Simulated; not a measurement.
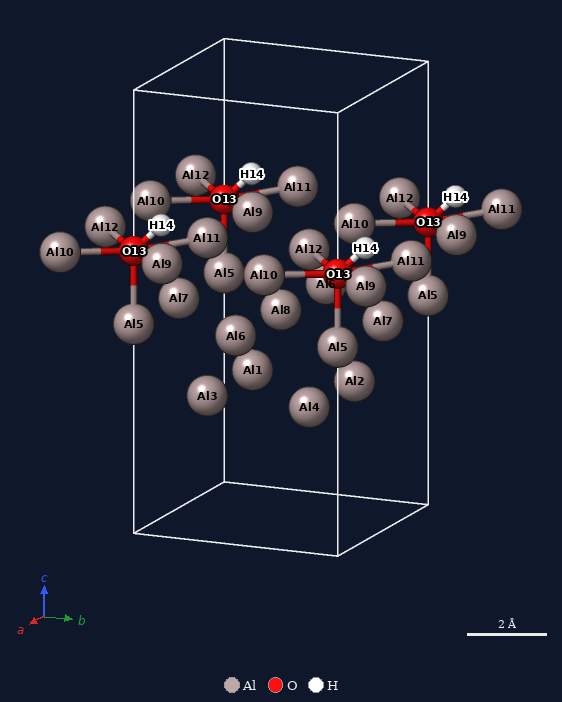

*The structure (ball-and-stick view of the cell of the calculation, with the vacuum cut short, seen slightly off an axis; atoms are numbered from 1 in the order of the input). An atom can appear more than once, as a periodic image.*

**Run report: Al₁₂HO, single-point calculation (part 1 of 2)**

- system: Al₁₂HO (slab, 14 atoms in the cell)
- method: DFT PBE, scalar-relativistic, plane waves, PAW, PAW set soft_1, spin-polarised

The structure derives from an entry of the Crystallography Open Database. Figures and captions count atoms from 1; the log counts them from 0 in places.

Input file
```yaml
crystal:
  lattice:
    - [5.7135165837, 0.0, 0.0]
    - [0.0, 5.7135165837, 0.0]
    - [0.0, 0.0, 22.1746954375]
  atoms:
    - { symbol: Al, position: [0.25, 0.25, 0.1803857921] }
    - { symbol: Al, position: [0.25, 0.75, 0.1803857921] }
    - { symbol: Al, position: [0.75, 0.25, 0.1803857921] }
    - { symbol: Al, position: [0.75, 0.75, 0.1803857921] }
    - { symbol: Al, position: [0.0, 0.0, 0.2744050924] }
    - { symbol: Al, position: [0.0, 0.5, 0.2744050924] }
    - { symbol: Al, position: [0.5, 0.0, 0.2744050924] }
    - { symbol: Al, position: [0.5, 0.5, 0.2744050924] }
    - { symbol: Al, position: [0.25, 0.25, 0.3686497278] }
    - { symbol: Al, position: [0.25, 0.75, 0.3686497278] }
    - { symbol: Al, position: [0.75, 0.25, 0.3686497278] }
    - { symbol: Al, position: [0.75, 0.75, 0.3686497278] }
    - { symbol: O, position: [0.0, 0.0, 0.3618852606], spin: 1.0 }
    - { symbol: H, position: [-0.0320315342, 0.1195433131, 0.3937732648] }
basis:
  ecutwfc: 420
kpoints:
  mp_grid: { grid: [5, 5, 1] }
hamiltonian:
  xc: pbe
  pseudopotentials: { kind: paw, paw: { folder: soft_1 } }
scf:
  occupations: { method: gaussian, width: 0.1 }
output:
  forces: true
  eigenvalues: true
  populations: true
  write_density: true
  write_potential: true
  elf: true
  volumetric_format: npy
magnetization:
  spin_polarized: true
efield:
  axis: 3
  dipole_correction: true
  ramp_width: 0.04
```

Machine: 1 thread of Arm Neoverse V2, 24 GiB of memory available, shared host.

Command:
```bash
dft run input.yaml --threads 1 --pin off --max-ram 3072MiB --backend cpu --events-out ev --progress --plain --runs-dir out
```

The program's output
```
Engine: dft, aarch64-unknown-linux-gnu
Pseudopotentials: kind: paw
Pseudopotential: Al, paw, valence charge 3, recommended cutoff 420 eV (normal), [file]
Pseudopotential: O, paw, valence charge 6, recommended cutoff 420 eV (normal), [file]
Pseudopotential: H, paw, valence charge 1, recommended cutoff 420 eV (normal), [file]
Functional definition: PBE
  parameter kappa = 0.804
  parameter beta = 0.06672455060314922
  exchange = pbe_x(kappa = kappa, mu = beta*pi^2/3)
  correlation = pbe_c(beta = beta)
Crystal: 14 atoms, lattice volume = 723.877 Å³
Basis set: ecut = 420 eV, 14199 PW (Γ), exchange–correlation on 80×80×300 points (8 copies of the dense FFT grid, shifted against one another)
Bands: 36, of which v1, the nominal top of the filled ones, is band 22 counted from 1 (21 counted from 0)
Symmetry: 1 space group operations
k-points: 13 of 25 (time reversal used)
Non-local potential: Al, projectors of the file, l = 0: 2, l = 1: 2, l = 2: 1
Non-local potential: O, projectors of the file, l = 0: 2, l = 1: 2, l = 2: 1
Non-local potential: H, projectors of the file, l = 0: 2, l = 1: 1
PAW form: soft (Blöchl's): semilocal exchange-correlation on the pseudo side does not see the compensation charge
PAW one-centre angular grid: Al, 110 points (default); XC on 64 Gauss nodes
PAW one-centre angular grid: O, 110 points (default); XC on 64 Gauss nodes
PAW one-centre angular grid: H, 110 points (default); XC on 64 Gauss nodes
Initial density: superposition of atomic densities (neutral atoms: chi_scale 0, normalization atom)
Starting moments: Σ|m| = 1 μB on 1 of 14 sites
Initial wavefunctions: pseudopotential atomic-orbital guess
Functional: x = pbe(κ = 0.804, μ = 0.2195149727645171), c = pbe(β = 0.06672455060314922)
SCF iter   1: F=—  HF=-7028.225756 eV  |F-HF|=—  |Δ(HF+E_count)|=         —  Δρ=2.37e-2 (↑9.45e-3 ↓2.37e-2)  dr2=1.40e1  dr2_m=6.55e-1  M=0.092 μB ∫|m|=0.258 μB  β_m=0.30  ethr=3.10e-3  p=0.000 e·Å  D=3.48e-8 V/Å  ΔV_dip=-0.00 eV  dr2_dipole=1.19e-2  V_vac-E_F(+/−)=6.17/6.17 eV  ⟨swp⟩=10.3  Hψ=6024  notcnv=0  defer=2
efield: sawtooth ramp at fractional position 0.7671 (placed from the atoms, in the widest stretch of the axis that holds none; the zero of the levels goes with the place), width 0.0400; the density the first Hamiltonian is built on has a dipole p = 0.000 e·Å; the dipole correction subtracts the counter field D = 3.48e-8 V/Å, which shifts the + side's vacuum level by -0.00 eV against the − side's; the planar-averaged density in the ramp window peaks in size at 6.7e-7 e/Å³
preconditioner: auto → LDOS  [metal: Δε(μ)=0.007 eV  Ē_g=6.896 eV  σ=0.100 eV  W_gap=0.04  n_scr=68 (ndim 8)  ℏωp=8.6 eV  f_vac=0.561  D(μ)=3.85/eV (n_scr^D=6)]
spin=Collinear: LDOS preconditioning applied to the charge; magnetization (m = ρ↑ − ρ↓) channel mixes plain (no charge-response kernel on spin).
SCF iter   2: F=—  HF=-7026.431365 eV  |F-HF|=—  |Δ(HF+E_count)|=    1.79e0  Δρ=1.54e-2 (↑5.71e-3 ↓1.54e-2)  dr2=4.89e0  dr2_m=3.44e-1  M=0.104 μB ∫|m|=0.209 μB  β_m=0.30  ethr=3.10e-3  p=-0.007 e·Å  D=-1.68e-3 V/Å  ΔV_dip=0.04 eV  dr2_dipole=2.77e-4  V_vac-E_F(+/−)=5.52/5.49 eV  ⟨swp⟩=2.6  Hψ=1904  notcnv=0  defer=193  κ⁻¹=1.0e0(r=1)
SCF iter   3: F=—  HF=-7025.471241 eV  |F-HF|=—  |Δ(HF+E_count)|=   9.60e-1  Δρ=6.28e-3 (↑5.50e-3 ↓6.28e-3)  dr2=2.54e-1  dr2_m=1.86e-1  M=0.145 μB ∫|m|=0.200 μB  β_m=0.30  ethr=3.10e-3  p=-0.013 e·Å  D=-3.15e-3 V/Å  ΔV_dip=0.07 eV  dr2_dipole=4.80e-3  V_vac-E_F(+/−)=4.58/4.51 eV  ⟨swp⟩=3.0  Hψ=1651  notcnv=0  defer=193  κ⁻¹=3.6e-3(r=2)
SCF iter   4: F=—  HF=-7025.499902 eV  |F-HF|=—  |Δ(HF+E_count)|=   2.87e-2  Δρ=4.97e-3 (↑3.29e-3 ↓4.97e-3)  dr2=1.17e-1  dr2_m=1.06e-1  M=0.127 μB ∫|m|=0.171 μB  β_m=0.30  ethr=5.90e-4  p=-0.008 e·Å  D=-1.92e-3 V/Å  ΔV_dip=0.04 eV  dr2_dipole=6.27e-4  V_vac-E_F(+/−)=4.61/4.57 eV  ⟨swp⟩=3.2  Hψ=1905  notcnv=0  defer=186  κ⁻¹=1.9e-3(r=3)
SCF iter   5: F=—  HF=-7025.499146 eV  |F-HF|=—  |Δ(HF+E_count)|=   7.56e-4  Δρ=3.17e-3 (↑3.17e-3 ↓2.92e-3)  dr2=7.87e-3  dr2_m=6.04e-2  M=0.115 μB ∫|m|=0.150 μB  β_m=0.30  ethr=2.73e-4  p=-0.008 e·Å  D=-1.88e-3 V/Å  ΔV_dip=0.04 eV  dr2_dipole=6.36e-4  V_vac-E_F(+/−)=4.44/4.40 eV  ⟨swp⟩=2.2  Hψ=1319  notcnv=0  defer=186  κ⁻¹=1.1e-4(r=4)
SCF iter   6: F=—  HF=-7025.512700 eV  |F-HF|=—  |Δ(HF+E_count)|=   1.36e-2  Δρ=2.38e-3 (↑2.24e-3 ↓2.38e-3)  dr2=2.41e-3  dr2_m=3.53e-2  M=0.101 μB ∫|m|=0.130 μB  β_m=0.30  ethr=1.83e-5  p=-0.008 e·Å  D=-1.95e-3 V/Å  ΔV_dip=0.04 eV  dr2_dipole=1.78e-4  V_vac-E_F(+/−)=4.43/4.39 eV  ⟨swp⟩=2.1  Hψ=1306  notcnv=0  defer=186  κ⁻¹=1.7e-5(r=5)
SCF iter   7: F=—  HF=-7025.518912 eV  |F-HF|=—  |Δ(HF+E_count)|=   6.21e-3  Δρ=1.83e-3 (↑1.83e-3 ↓1.71e-3)  dr2=6.15e-4  dr2_m=2.07e-2  M=0.090 μB ∫|m|=0.114 μB  β_m=0.52  ethr=5.60e-6  p=-0.008 e·Å  D=-1.96e-3 V/Å  ΔV_dip=0.04 eV  dr2_dipole=6.10e-5  V_vac-E_F(+/−)=4.40/4.36 eV  ⟨swp⟩=2.0  Hψ=1164  notcnv=0  defer=186
Mixer restart at iter 7: flushing history
spin-set hold released at iteration 7 (site moments contracting): the magnetisation degrees of freedom join the quasi-Newton model from the next iteration; the mixer history was flushed
SCF iter   8: F=—  HF=-7025.523979 eV  |F-HF|=—  |Δ(HF+E_count)|=   5.07e-3  Δρ=1.08e-3 (↑1.08e-3 ↓9.93e-4)  dr2=3.60e-4  dr2_m=7.11e-3  M=0.075 μB ∫|m|=0.092 μB  β_m=0.53  ethr=1.43e-6  p=-0.008 e·Å  D=-1.94e-3 V/Å  ΔV_dip=0.04 eV  dr2_dipole=3.62e-5  V_vac-E_F(+/−)=4.40/4.36 eV  ⟨swp⟩=2.5  Hψ=1378  notcnv=0  defer=186
density mixer auto → msr1: a metal under ldos (density of states about μ 0.88 of a free-electron gas's, 68 screened modes)
SCF iter   9: F=—  HF=-7025.527243 eV  |F-HF|=—  |Δ(HF+E_count)|=   3.26e-3  Δρ=8.39e-5 (↑8.23e-5 ↓8.39e-5)  dr2=6.18e-5  dr2_m=3.92e-5  M=0.044 μB ∫|m|=0.050 μB  β_m=0.76  ethr=8.37e-7  p=-0.008 e·Å  D=-1.91e-3 V/Å  ΔV_dip=0.04 eV  dr2_dipole=5.44e-6  V_vac-E_F(+/−)=4.40/4.36 eV  ⟨swp⟩=3.3  Hψ=1807  notcnv=0  defer=186
SCF iter  10: F=—  HF=-7025.527752 eV  |F-HF|=—  |Δ(HF+E_count)|=   5.08e-4  Δρ=3.03e-5 (↑3.03e-5 ↓2.82e-5)  dr2=2.47e-6  dr2_m=5.40e-6  M=0.025 μB ∫|m|=0.026 μB  β_m=0.88  ethr=1.44e-7  p=-0.008 e·Å  D=-1.91e-3 V/Å  ΔV_dip=0.04 eV  dr2_dipole=1.26e-7  V_vac-E_F(+/−)=4.40/4.36 eV  ⟨swp⟩=3.2  Hψ=1746  notcnv=0  defer=186
SCF iter  11: F=—  HF=-7025.527774 eV  |F-HF|=—  |Δ(HF+E_count)|=   2.27e-5  Δρ=1.56e-5 (↑1.56e-5 ↓1.54e-5)  dr2=2.51e-7  dr2_m=1.55e-6  M=0.017 μB ∫|m|=0.017 μB  β_m=0.94  ethr=5.75e-9  p=-0.008 e·Å  D=-1.91e-3 V/Å  ΔV_dip=0.04 eV  dr2_dipole=1.50e-9  V_vac-E_F(+/−)=4.40/4.36 eV  ⟨swp⟩=3.7  Hψ=1871  notcnv=0  defer=186
SCF iter  12: F=—  HF=-7025.527786 eV  |F-HF|=—  |Δ(HF+E_count)|=   1.19e-5  Δρ=6.44e-6 (↑6.44e-6 ↓6.26e-6)  dr2=4.33e-8  dr2_m=2.62e-7  M=0.007 μB ∫|m|=0.008 μB  β_m=0.97  ethr=2.33e-10  p=-0.008 e·Å  D=-1.91e-3 V/Å  ΔV_dip=0.04 eV  dr2_dipole=2.65e-9  V_vac-E_F(+/−)=4.40/4.36 eV  ⟨swp⟩=36.0  Hψ=11598  notcnv=0
SCF iter  13: F=—  HF=-7025.527789 eV  |F-HF|=—  |Δ(HF+E_count)|=   2.52e-6  Δρ=2.13e-6 (↑1.91e-6 ↓2.13e-6)  dr2=4.02e-8  dr2_m=2.28e-8  M=0.002 μB ∫|m|=0.002 μB  β_m=0.99  ethr=1.01e-10  p=-0.008 e·Å  D=-1.91e-3 V/Å  ΔV_dip=0.04 eV  dr2_dipole=1.23e-10  V_vac-E_F(+/−)=4.40/4.36 eV  ⟨swp⟩=13.7  Hψ=7294  notcnv=0
SCF iter  14: F=—  HF=-7025.527789 eV  |F-HF|=—  |Δ(HF+E_count)|=   2.76e-7  Δρ=7.59e-7 (↑7.59e-7 ↓7.23e-7)  dr2=5.76e-9  dr2_m=2.96e-9  M=0.001 μB ∫|m|=0.001 μB  β_m=0.99  ethr=9.36e-11  p=-0.008 e·Å  D=-1.91e-3 V/Å  ΔV_dip=0.04 eV  dr2_dipole=5.42e-11  V_vac-E_F(+/−)=4.40/4.36 eV  ⟨swp⟩=12.1  Hψ=6245  notcnv=0
SCF iter  15: F=—  HF=-7025.527789 eV  |F-HF|=—  |Δ(HF+E_count)|=   3.77e-8  Δρ=2.09e-7 (↑2.00e-7 ↓2.09e-7)  dr2=8.56e-10  dr2_m=2.10e-10  M=0.000 μB ∫|m|=0.000 μB  β_m=0.96  ethr=1.34e-11  p=-0.008 e·Å  D=-1.91e-3 V/Å  ΔV_dip=0.04 eV  dr2_dipole=2.90e-11  V_vac-E_F(+/−)=4.40/4.36 eV  ⟨swp⟩=10.6  Hψ=5551  notcnv=0
SCF iter  16: F=-7025.527789 eV  HF=-7025.527789 eV  |F-HF|=2.95e-10  |Δ(HF+E_count)|=   6.10e-9  Δρ=6.42e-8 (↑6.25e-8 ↓6.42e-8)  dr2=5.01e-11  dr2_m=2.35e-11  M=0.000 μB ∫|m|=0.000 μB  ethr=1.99e-12  p=-0.008 e·Å  D=-1.91e-3 V/Å  ΔV_dip=0.04 eV  dr2_dipole=7.05e-12  V_vac-E_F(+/−)=4.40/4.36 eV  ⟨swp⟩=9.0  Hψ=4843  notcnv=0
SCF 1 converged in 16 iterations: F = -7025.527789 eV  dr2 = 5.01e-11
  greatest PAW one-centre occupation: 0.889 electrons in one spin orbital (limit 2), on the O atom at site 12 (counted from 0), in its partial waves of l = 0
```

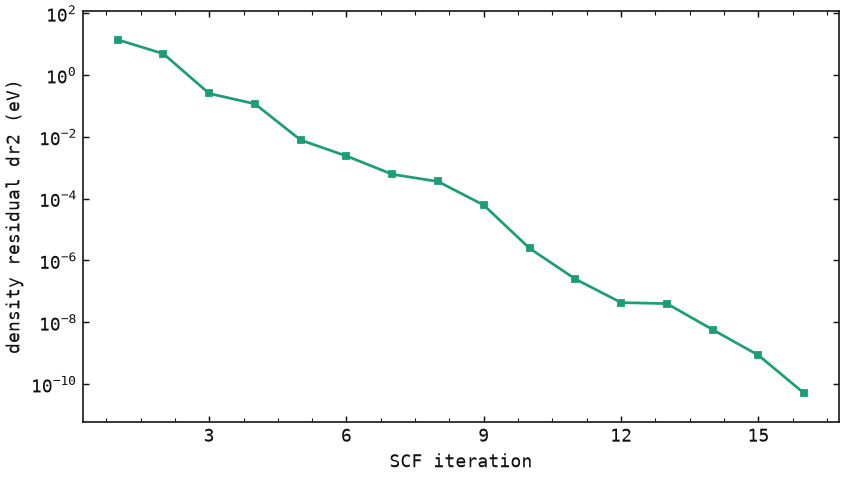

*Convergence of the self-consistent field: density residual dr2 against the SCF iteration.*

The residual falls at every step.

Time and hardware: the PBE single point behind this (14 atoms in its input) took 2.1 min of wall time on one thread of Arm Neoverse V2. The machine was shared, so the time is rough. The program was a development build.
